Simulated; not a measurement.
# CsC2O2: a trial structure relaxed, part 3 of 3

Where does CsC2O2 go from the start given, CaSi2Ni2 type (I4/mmm, No. 139)?

DFT PBEsol, scalar-relativistic, plane waves, PAW. The steps go on from the part before.

## 4. Full relaxation

A COD entry behind a cell of this session may itself be a prediction, so a difference from it is no test against experiment.

File input.yaml:

```yaml
crystal:
  lattice:
    - [-1.6673119656, 1.6673119656, 5.60620923]
    - [1.6673119656, -1.6673119656, 5.60620923]
    - [1.6673119656, 1.6673119656, -5.60620923]
  atoms:
    - { symbol: Cs, position: [0.0, 0.0, 0.0] }
    - { symbol: C, position: [0.3049475218, 0.3049475218, 0.0] }
    - { symbol: C, position: [0.6950524782, 0.6950524782, 0.0] }
    - { symbol: O, position: [0.25, 0.75, 0.5] }
    - { symbol: O, position: [0.75, 0.25, 0.5] }
basis:
  ecutwfc: 420
kpoints:
  mp_grid: { grid: [16, 16, 16] }
hamiltonian:
  xc: pbesol
scf:
  occupations: { method: gaussian, width: 0.1 }
output:
  forces: true
  stress: true
  eigenvalues: true
relax:
  adjacent_minimum: "off"
  f_tol: 0.01
  max_steps: 80
  cell: { stress_tol: 0.05 }
```

On the command line:

```sh
> dft run input.yaml --threads 1 --pin off --max-ram 2560MiB --backend cpu --events-out ev --progress --plain --runs-dir out
```

Output:

```text
Warning: RAYON_NUM_THREADS=1 ignored (pool sized by the plan → 1); use --threads N
basis.fft_grid_basis auto: the FFT boxes are laid along the combinations [[1, 0, 1], [0, 1, 1], [0, 0, 1]] of the cell's own vectors, 3.335, 3.335 and 6.082 Å long. The dense box has 24×24×45 points. Along the cell's own vectors, as sized, it would have 45×45×45, 3.52 times as many. Of the 16 symmetry operations that the crystal satisfies within crystal.symmetry.tolerance (time reversal apart; of a slab, those that keep its plane) the dense box along the cell's own vectors carries 16, and the one as laid loses 12 of those. basis.fft_grid_basis: typed keeps the cell's own vectors: state it where this run's energies or levels are differenced outside the engine with another run's, or held beside a run that keeps those vectors.
Engine: dft, aarch64-unknown-linux-gnu
Pseudopotentials: kind: paw
Pseudopotential: Cs, paw, valence charge 9, recommended cutoff 420 eV (normal), Cs.paw
Pseudopotential: C, paw, valence charge 4, recommended cutoff 420 eV (normal), C.paw
Pseudopotential: O, paw, valence charge 6, recommended cutoff 420 eV (normal), O.paw
Functional definition: PBEsol
  exchange = pbesol_x
  correlation = pbesol_c
Crystal: 5 atoms, lattice volume = 62.339 Å³
Basis set: ecut = 420 eV, 1215 PW (Γ), FFT grids on a1+a3, a2+a3, a3, exchange–correlation on 48×48×90 points (8 copies of the dense FFT grid, shifted against one another)
Bands: 20, of which v1, the nominal top of the filled ones, is band 15 counted from 1 (14 counted from 0)
Symmetry: 16 space group operations
Space group: I4/mmm (ITA 139), of the structure as read, at distance tolerance 4.0e-5 Å
k-points: 349 of 4096
Non-local potential: Cs, projectors of the file, l = 0: 3, l = 1: 2, l = 2: 2, l = 3: 2
Non-local potential: C, projectors of the file, l = 0: 2, l = 1: 2, l = 2: 1
Non-local potential: O, projectors of the file, l = 0: 2, l = 1: 2, l = 2: 1
PAW form: soft (Blöchl's): semilocal exchange-correlation on the pseudo side does not see the compensation charge
PAW frozen core: Cs, regenerated for the run's functional, and the local potential with it (the file was generated under x = pbe(κ = 0.804, μ = 0.2195149727645171), c = pbe(β = 0.06672455060314922))
PAW frozen core: C, regenerated for the run's functional, and the local potential with it (the file was generated under x = pbe(κ = 0.804, μ = 0.2195149727645171), c = pbe(β = 0.06672455060314922))
PAW frozen core: O, regenerated for the run's functional, and the local potential with it (the file was generated under x = pbe(κ = 0.804, μ = 0.2195149727645171), c = pbe(β = 0.06672455060314922))
PAW one-centre angular grid: Cs, 194 points (default); XC on 64 Gauss nodes
PAW one-centre angular grid: C, 110 points (default); XC on 64 Gauss nodes
PAW one-centre angular grid: O, 110 points (default); XC on 64 Gauss nodes
Initial density: superposition of atomic densities (neutral atoms: chi_scale 0, normalization atom), corrected by the library's trained network
Initial wavefunctions: pseudopotential atomic-orbital guess
Functional: x = pbesol(κ = 0.804, μ = 0.12345679012345678), c = pbesol(β = 0.046)
SCF iter   1: F=—  HF=-7190.048887 eV  |F-HF|=—  |Δ(HF+E_count)|=         —  Δρ=2.86e-2  dr2=4.54e-1  ethr=1.77e-3  ⟨swp⟩=5.0  Hψ=35503  notcnv=0
preconditioner: auto → Kerker (q_TF=auto, 2.402 Å⁻¹)  [metal: Δε(μ)=0.009 eV  Ē_g=13.195 eV  σ=0.100 eV  W_gap=0.05  n_scr=12 (ndim 8)  ℏωp=25.3 eV  f_vac=0.000  D(μ)=1.34/eV (n_scr^D=10)]
SCF iter   2: F=—  HF=-7189.973957 eV  |F-HF|=—  |Δ(HF+E_count)|=   7.49e-2  Δρ=1.21e-2  dr2=9.69e-2  ethr=1.56e-3  ⟨swp⟩=2.0  Hψ=11013  notcnv=0  defer=292
SCF iter   3: F=—  HF=-7189.954700 eV  |F-HF|=—  |Δ(HF+E_count)|=   1.93e-2  Δρ=1.79e-3  dr2=2.54e-3  ethr=3.34e-4  ⟨swp⟩=2.0  Hψ=10825  notcnv=0  defer=312
SCF iter   4: F=—  HF=-7189.954085 eV  |F-HF|=—  |Δ(HF+E_count)|=   6.15e-4  Δρ=3.44e-4  dr2=2.29e-4  ethr=8.76e-6  ⟨swp⟩=2.4  Hψ=11004  notcnv=0  defer=312
SCF iter   5: F=—  HF=-7189.954047 eV  |F-HF|=—  |Δ(HF+E_count)|=   3.80e-5  Δρ=1.27e-4  dr2=3.52e-5  ethr=7.88e-7  ⟨swp⟩=2.2  Hψ=9124  notcnv=0  defer=312
SCF iter   6: F=—  HF=-7189.954019 eV  |F-HF|=—  |Δ(HF+E_count)|=   2.79e-5  Δρ=4.84e-5  dr2=4.72e-6  ethr=1.21e-7  ⟨swp⟩=2.6  Hψ=10594  notcnv=0  defer=345
SCF iter   7: F=-7189.954018 eV  HF=-7189.954018 eV  |F-HF|=7.90e-9  |Δ(HF+E_count)|=   1.27e-6  Δρ=1.16e-5  dr2=9.40e-8  ethr=3.45e-10  ⟨swp⟩=6.8  Hψ=35356  notcnv=0
SCF 1 converged in 7 iterations: F = -7189.954018 eV  dr2 = 9.40e-8
relax step   1: F+E_penalty+E_count = -7189.95401797 eV  Δ(F+E_penalty+E_count) = +0.000e0 eV  max|allowed force component| = 4.907e-1 eV/Å  Δτ_max = 0.0000 Å  P = +0.557 GPa  Ω = 62.339 Å³  (7 SCF iters, dr2 threshold 1.00e-7 eV, accepted)
Crystal: 5 atoms, lattice volume = 61.922 Å³
Initial density: handed on by an earlier stage of this run
Initial wavefunctions: those handed on with the density
iter 1 solved again at ethr=6.17e-5 eV; its pass at ethr=3.10e-3 eV (dr2=1.79e-2 eV) is discarded
SCF iter   1: F=—  HF=-7189.981665 eV  |F-HF|=—  |Δ(HF+E_count)|=         —  Δρ=7.06e-3  dr2=1.80e-2  ethr=6.17e-5  ⟨swp⟩=1.0  Hψ=43311  notcnv=0
preconditioner: auto → Kerker (q_TF=auto, 2.404 Å⁻¹)  [metal: Δε(μ)=0.003 eV  Ē_g=13.266 eV  σ=0.100 eV  W_gap=0.02  n_scr=12 (ndim 8)  ℏωp=25.4 eV  f_vac=0.000  D(μ)=1.42/eV (n_scr^D=10)]
SCF iter   2: F=—  HF=-7189.978507 eV  |F-HF|=—  |Δ(HF+E_count)|=   3.16e-3  Δρ=3.70e-3  dr2=6.25e-3  ethr=6.17e-5  ⟨swp⟩=1.0  Hψ=6980  notcnv=0
SCF iter   3: F=—  HF=-7189.976782 eV  |F-HF|=—  |Δ(HF+E_count)|=   1.73e-3  Δρ=4.51e-4  dr2=6.52e-4  ethr=2.16e-5  ⟨swp⟩=2.0  Hψ=7954  notcnv=0
SCF iter   4: F=—  HF=-7189.976564 eV  |F-HF|=—  |Δ(HF+E_count)|=   2.18e-4  Δρ=2.11e-4  dr2=7.16e-5  ethr=2.25e-6  ⟨swp⟩=2.4  Hψ=9433  notcnv=0
SCF iter   5: F=—  HF=-7189.976536 eV  |F-HF|=—  |Δ(HF+E_count)|=   2.82e-5  Δρ=5.85e-5  dr2=3.03e-6  ethr=2.47e-7  ⟨swp⟩=2.2  Hψ=10443  notcnv=0
SCF iter   6: F=-7189.976535 eV  HF=-7189.976535 eV  |F-HF|=8.54e-8  |Δ(HF+E_count)|=   4.97e-7  Δρ=1.67e-5  dr2=2.43e-7  ethr=1.72e-9  ⟨swp⟩=6.2  Hψ=31696  notcnv=0
SCF 2 converged in 6 iterations: F = -7189.976535 eV  dr2 = 2.43e-7
relax step   2: F+E_penalty+E_count = -7189.97653520 eV  Δ(F+E_penalty+E_count) = -2.252e-2 eV  max|allowed force component| = 1.256e-2 eV/Å  Δτ_max = 0.0361 Å  P = +0.810 GPa  Ω = 61.922 Å³  energy of the carried Pulay correction = +1.470e-3 eV  (6 SCF iters, dr2 threshold 5.00e-7 eV, accepted)
Crystal: 5 atoms, lattice volume = 62.696 Å³
iter 1 solved again at ethr=1.75e-5 eV; its pass at ethr=3.10e-3 eV (dr2=5.09e-3 eV) is discarded
SCF iter   1: F=—  HF=-7189.976523 eV  |F-HF|=—  |Δ(HF+E_count)|=         —  Δρ=2.06e-3  dr2=5.18e-3  ethr=1.75e-5  ⟨swp⟩=1.3  Hψ=41988  notcnv=0
preconditioner: auto → Kerker (q_TF=auto, 2.399 Å⁻¹)  [metal: Δε(μ)=0.005 eV  Ē_g=13.209 eV  σ=0.100 eV  W_gap=0.03  n_scr=12 (ndim 8)  ℏωp=25.3 eV  f_vac=0.000  D(μ)=1.40/eV (n_scr^D=10)]
SCF iter   2: F=—  HF=-7189.975799 eV  |F-HF|=—  |Δ(HF+E_count)|=   7.25e-4  Δρ=1.13e-3  dr2=2.48e-3  ethr=1.75e-5  ⟨swp⟩=1.0  Hψ=6980  notcnv=0
SCF iter   3: F=—  HF=-7189.975101 eV  |F-HF|=—  |Δ(HF+E_count)|=   6.97e-4  Δρ=3.27e-4  dr2=3.19e-4  ethr=8.56e-6  ⟨swp⟩=2.0  Hψ=7731  notcnv=0
SCF iter   4: F=—  HF=-7189.974980 eV  |F-HF|=—  |Δ(HF+E_count)|=   1.21e-4  Δρ=1.40e-4  dr2=2.57e-5  ethr=1.10e-6  ⟨swp⟩=2.3  Hψ=9273  notcnv=0
SCF iter   5: F=—  HF=-7189.974973 eV  |F-HF|=—  |Δ(HF+E_count)|=   6.98e-6  Δρ=3.66e-5  dr2=9.58e-7  ethr=8.86e-8  ⟨swp⟩=2.0  Hψ=11199  notcnv=0
SCF iter   6: F=-7189.974974 eV  HF=-7189.974974 eV  |F-HF|=5.50e-9  |Δ(HF+E_count)|=   6.92e-8  Δρ=7.13e-6  dr2=2.84e-8  ethr=1.72e-9  ⟨swp⟩=5.3  Hψ=30570  notcnv=0
SCF 3 converged in 6 iterations: F = -7189.974974 eV  dr2 = 2.84e-8
relax step   3: F+E_penalty+E_count = -7189.97497357 eV  Δ(F+E_penalty+E_count) = +1.562e-3 eV  max|allowed force component| = 1.983e-2 eV/Å  Δτ_max = 0.0061 Å  P = -0.075 GPa  Ω = 62.696 Å³  energy of the carried Pulay correction = -1.247e-3 eV  (6 SCF iters, dr2 threshold 5.00e-7 eV, accepted)
[... 11 lines left out ...]
relax step   4: F+E_penalty+E_count = -7189.97598269 eV  Δ(F+E_penalty+E_count) = -1.009e-3 eV  max|allowed force component| = 1.125e-2 eV/Å  Δτ_max = 0.0019 Å  P = +0.067 GPa  Ω = 62.513 Å³  energy of the carried Pulay correction = -6.071e-4 eV  (6 SCF iters, dr2 threshold 3.58e-7 eV, accepted)
[... 11 lines left out ...]
relax step   5: F+E_penalty+E_count = -7189.97593101 eV  Δ(F+E_penalty+E_count) = +5.169e-5 eV  max|allowed force component| = 1.919e-3 eV/Å  Δτ_max = 0.0009 Å  P = -0.000 GPa  Ω = 62.535 Å³  energy of the carried Pulay correction = -6.836e-4 eV  (6 SCF iters, dr2 threshold 2.52e-8 eV, accepted)
[... 11 lines left out ...]
relax step   6: F+E_penalty+E_count = -7189.97758445 eV  Δ(F+E_penalty+E_count) = -1.653e-3 eV  max|allowed force component| = 1.990e-3 eV/Å  Δτ_max = 0.0000 Å  P = +0.027 GPa  Ω = 62.535 Å³  stress off target by 2.19e-1 GPa  SCF on the basis re-selected at this cell (its energy is not comparable with the rows above)  (6 SCF iters)
[... 12 lines left out ...]
relax step   7: F+E_penalty+E_count = -7189.97733338 eV  Δ(F+E_penalty+E_count) = +2.511e-4 eV  max|allowed force component| = 2.395e-3 eV/Å  Δτ_max = 0.0007 Å  P = +0.007 GPa  Ω = 62.607 Å³  energy of the carried Pulay correction = -3.720e-4 eV  (6 SCF iters, dr2 threshold 1.20e-7 eV, accepted)
iter 1 solved again at ethr=2.01e-7 eV; its pass at ethr=3.10e-3 eV (dr2=5.83e-5 eV) is discarded
SCF iter   1: F=—  HF=-7189.977740 eV  |F-HF|=—  |Δ(HF+E_count)|=         —  Δρ=1.88e-5  dr2=3.12e-8  ethr=2.01e-7  ⟨swp⟩=3.0  Hψ=53273  notcnv=0
eigensolver tolerance schedule: the retry pair's looser diagonalisation over-reported the residual by 1869.45 of it (diagonalisation noise at 0.14 of the residual, at the tolerance the schedule requests for it); recorded, not acted on — ethr = c·dr2/N_el stays at c = 1.0e-1
preconditioner: auto → Kerker (q_TF=auto, 2.400 Å⁻¹)  [metal: Δε(μ)=0.002 eV  Ē_g=13.207 eV  σ=0.100 eV  W_gap=0.01  n_scr=12 (ndim 8)  ℏωp=25.3 eV  f_vac=0.000  D(μ)=1.43/eV (n_scr^D=10)]
SCF iter   2: F=—  HF=-7189.977728 eV  |F-HF|=—  |Δ(HF+E_count)|=   1.12e-5  Δρ=9.46e-6  dr2=6.94e-9  ethr=1.08e-10  ⟨swp⟩=2.3  Hψ=12142  notcnv=0
SCF iter   3: F=—  HF=-7189.977728 eV  |F-HF|=—  |Δ(HF+E_count)|=   2.18e-8  Δρ=1.06e-6  dr2=2.03e-10  ethr=2.39e-11  ⟨swp⟩=2.1  Hψ=11483  notcnv=0
iter 4 did not close the SCF: its close was put off for the readings that it lacked (scf_convergence_deferred on its scf_iter line)
SCF iter   4: F=-7189.977728 eV  HF=-7189.977728 eV  |F-HF|=2.27e-11  |Δ(HF+E_count)|=  3.12e-10  Δρ=1.59e-7  dr2=4.07e-11  ethr=1.00e-12  ⟨swp⟩=2.6  Hψ=11526  notcnv=0
iter 5 did not close the SCF: its close was put off for the readings that it lacked (scf_convergence_deferred on its scf_iter line)
SCF iter   5: F=-7189.977728 eV  HF=-7189.977728 eV  |F-HF|=4.55e-12  |Δ(HF+E_count)|=  6.37e-12  Δρ=4.91e-8  dr2=7.30e-12  ethr=1.00e-12  ⟨swp⟩=1.0  Hψ=6980  notcnv=0
iter 6 did not close the SCF: its close was put off for the readings that it lacked (scf_convergence_deferred on its scf_iter line)
SCF iter   6: F=-7189.977728 eV  HF=-7189.977728 eV  |F-HF|=0.00e0  |Δ(HF+E_count)|=  2.73e-12  Δρ=1.44e-8  dr2=3.97e-13  ethr=1.00e-12  ⟨swp⟩=1.0  Hψ=6980  notcnv=0
iter 7 did not close the SCF: its close was put off for the readings that it lacked (scf_convergence_deferred on its scf_iter line)
SCF iter   7: F=-7189.977728 eV  HF=-7189.977728 eV  |F-HF|=3.64e-12  |Δ(HF+E_count)|=  1.82e-12  Δρ=5.28e-9  dr2=2.68e-14  ethr=1.00e-12  ⟨swp⟩=1.0  Hψ=6980  notcnv=0
SCF iter   8: F=-7189.977728 eV  HF=-7189.977728 eV  |F-HF|=1.82e-12  |Δ(HF+E_count)|=  2.73e-12  Δρ=1.39e-9  dr2=1.09e-15  ethr=1.00e-12  ⟨swp⟩=1.4  Hψ=15676  notcnv=0
SCF 8 converged in 8 iterations: F = -7189.977728 eV  dr2 = 1.09e-15
relax step   8: F+E_penalty+E_count = -7189.97772840 eV  Δ(F+E_penalty+E_count) = -3.950e-4 eV  max|allowed force component| = 2.436e-3 eV/Å  Δτ_max = 0.0000 Å  P = +0.010 GPa  Ω = 62.607 Å³  stress off target by 3.07e-2 GPa  SCF on the basis re-selected at this cell (its energy is not comparable with the rows above)  (8 SCF iters)
basis re-selected at this cell: Δ(F+E_penalty+E_count) = -3.950e-4 eV, ΔP = +0.003 GPa vs the last step (what re-selecting the basis moved, of the pressure what is left beyond the Pulay correction that the steps carried, after the strain that the cell walked since its last selection, with what the two solves' SCF thresholds leave and, on support functions, any second-order correction that the steps lacked; it is no measure of the basis error at this ecutwfc). This SCF's stress stands 3.07e-2 GPa from its target on what of the cell is left free (relax.cell.stress_tol is 5.00e-2 GPa) and its largest allowed force component is 2.44e-3 eV/Å (relax.f_tol is 1.00e-2 eV/Å): within both
SCF converged after 8 iterations
Free energy (F): -7189.977728 eV
Harris-Foulkes:  -7189.977728 eV  (|F-HF|=1.82e-12)
Internal energy: -7189.970601 eV  (E = F + TS)
E sigma→0 (E₀):  -7189.974165 eV
Entropy (-TS):   -0.007128 eV (-1.426 meV/atom)
Fermi energy:    10.203960 eV
--- Per-component energies (eV) ---
  E_band       = -2.147463
  E_kinetic    = 646.772593
  E_local      = -1247.540971  (includes V_loc(G=0)·N_el)
  E_nonlocal   = 184.151236
  E_hartree    = 470.785167
  E_xc         = -410.743461
  E_vxc        = -427.882662  (∫ρ·V_xc dr)
  E_paw        = -5472.938318  (= ΣΔE_a)
  E_vpaw       = -99.222626  (= ΣTr[D̂ρ^β])
  E_aug_tail   = 0.004634  (compensation charges beyond the density's cutoff)
  E_ewald      = -1360.718417
  E_core_change = 0.256937  (= ΣΔE_core)
  E_smearing   = -0.007128  (= −TS)
  E_closure    = 0.000000  (closes the sum)
  Σ components = -7189.977728   (vs F -7189.977728, Δ=0.00e0)
--- Forces (eV/Å), atoms counted from 1 ---
  atom   1  Cs     0.00000000     0.00000000    -0.00000000
  atom   2  C      0.00000000     0.00000000    -0.00243638
  atom   3  C      0.00000000     0.00000000     0.00243638
  atom   4  O      0.00000000     0.00000000     0.00000000
  atom   5  O      0.00000000     0.00000000     0.00000000
  max |Σ_I F_I| component: 1.21e-17 eV/Å
--- Stress (GPa, compression-positive) ---
       -0.000367       0.000000      -0.000000
        0.000000      -0.000367      -0.000000
        0.000000      -0.000000       0.030724
  P = ⅓ Tr σ = 0.0100 GPa (0.100 kbar)
--- Band table (eV; the first three rows and the last of 349) ---
  k-point 0: bands = ["-13.5451", "-12.6004", "-8.7670", "-1.9067", "0.0585", "0.0585", "1.5749", "2.2841", "2.2841", "4.6111", "4.8142", "4.8142", "5.7976", "6.5979", "9.5458", "10.5738", "12.6742", "13.2011", "13.2011", "13.6080"]
  k-point 1: bands = ["-13.4810", "-12.5592", "-8.8762", "-1.8882", "-0.2263", "0.2897", "1.8495", "2.0310", "2.1103", "3.7397", "4.7758", "5.5036", "5.8324", "6.7914", "9.8097", "10.4184", "12.9548", "13.0673", "13.2995", "13.8288"]
  k-point 2: bands = ["-13.2933", "-12.4386", "-9.1653", "-1.9283", "-0.6195", "0.9403", "1.4358", "1.6641", "2.3046", "2.5567", "4.6579", "5.9297", "6.1727", "7.3565", "10.0254", "10.3288", "12.9031", "13.4561", "13.8518", "14.4201"]
  k-point 348: bands = ["-13.3410", "-12.8619", "-8.7673", "-0.8641", "0.0054", "0.0054", "0.1817", "2.4013", "2.4013", "4.7959", "4.7959", "5.4285", "5.8325", "6.0482", "9.4825", "10.2166", "12.4482", "12.7129", "12.7129", "13.5453"]
--- Relaxed structure (6 steps of the walk, 6 accepted, 2 SCFs on fresh bases) ---
  F+E_penalty+E_count = -7189.97772840 eV   max|allowed force component| = 2.436e-3 eV/Å   (the final SCF, on the basis selected at the relaxed cell)
  cell:  # Å, volume = 62.6070 Å³
    - [-1.6593725779916033, 1.6593725779916033, 5.684276950119288]
    - [1.6593725779916033, -1.6593725779916033, 5.684276950119288]
    - [1.6593725779916033, 1.6593725779916033, -5.684276950119288]
  atoms:
    - { symbol: Cs, position: [-1.5471447860828478e-19, -1.5471447860828478e-19, -5.297265620690234e-35] }
    - { symbol: C, position: [0.3078056252529378, 0.3078056252529378, -1.5639651422436897e-35] }
    - { symbol: C, position: [0.6921943747470624, 0.6921943747470624, 1.657544445237085e-35] }
    - { symbol: O, position: [0.24999999999999997, 0.7500000000000001, 0.5000000000000001] }
    - { symbol: O, position: [0.7500000000000001, 0.24999999999999997, 0.5000000000000001] }
```

Run time: 3.7 min. Hardware: 1 thread of Arm Neoverse V1, shared host; peak memory 0.63 GiB.

Step by step:

```
step  energy from step 1 (eV/cell)  largest force component (eV/Å)  pressure (GPa)  volume (Å³)
   1                        0.0000                          0.4907            0.56        62.34
   2                       -0.0225                          0.0126            0.81        61.92
   3                       -0.0210                          0.0198           -0.07        62.70
   4                       -0.0220                          0.0113            0.07        62.51
   5                       -0.0219                          0.0019            0.00        62.53
   6                       -0.0236                          0.0020            0.03        62.53
   7                       -0.0233                          0.0024            0.01        62.61
   8                       -0.0237                          0.0024            0.01        62.61
```

Step 1 is the start. Steps 6, 8 each repeat the geometry before them on a plane-wave basis chosen anew, so the energy can jump there without any move. The walk judges its steps with a correction for the finite basis (Pulay term) that this column leaves out, so accepted steps can climb here and lower ones be refused.

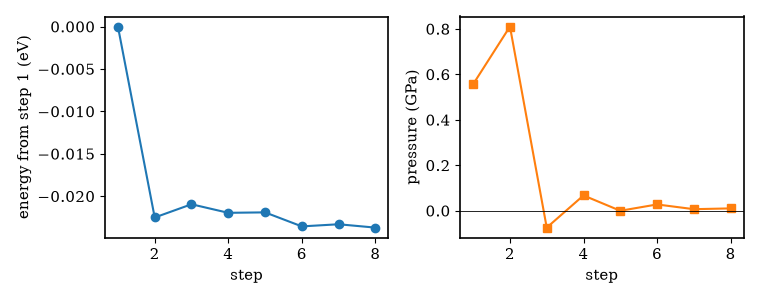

Energy and pressure along the relaxation.

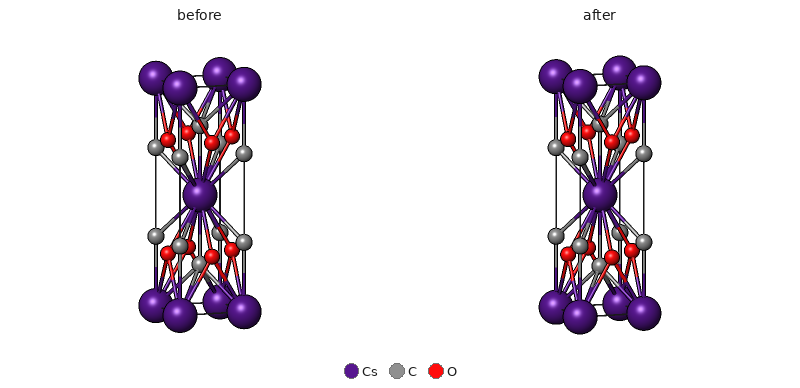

Before and after, at one scale.

Lengths and angles in the start's conventional setting:

|  | before | after | change |
| --- | --- | --- | --- |
| a (Å) | 3.335 | 3.319 | -0.5 % |
| b (Å) | 3.335 | 3.319 | -0.5 % |
| c (Å) | 11.212 | 11.369 | +1.4 % |
| volume (Å³/atom) | 12.47 | 12.52 | +0.4 % |
| shortest distance (Å) | 1.777 | 1.785 | +0.4 % |
| space group (0.01 Å) | I4/mmm | I4/mmm | same |

The run keeps the 16 symmetry operations of the start, so it could not have lowered the symmetry.

## 5. Results

The summary covers parts 1 to 3. Changes of volume or cell count from the first structure of part 1.

Formation energies count from the elements, computed with the same settings in runs not shown here.

```
                          quantity                                                                       value
               cell (conventional)  a = 3.319 Å, b = 3.319 Å, c = 11.369 Å, α = 90.00°, β = 90.00°, γ = 90.00°
                       space group                                                            I4/mmm (No. 139)
                            volume                                                               12.52 Å³/atom
                   gap on the mesh                                                                none (metal)
formation energy from the elements                                                              +1.154 eV/atom
```

**Reading.** The space group stayed I4/mmm, and from the first guess the volume went from 19.95 to 12.52 Å³/atom. The formation energy of +1.15 eV/atom is positive, so the elements lie lower than this structure; another structure of the compound can lie lower. Spin polarisation is off in the runs that give these values; a magnetic solution could lie lower.
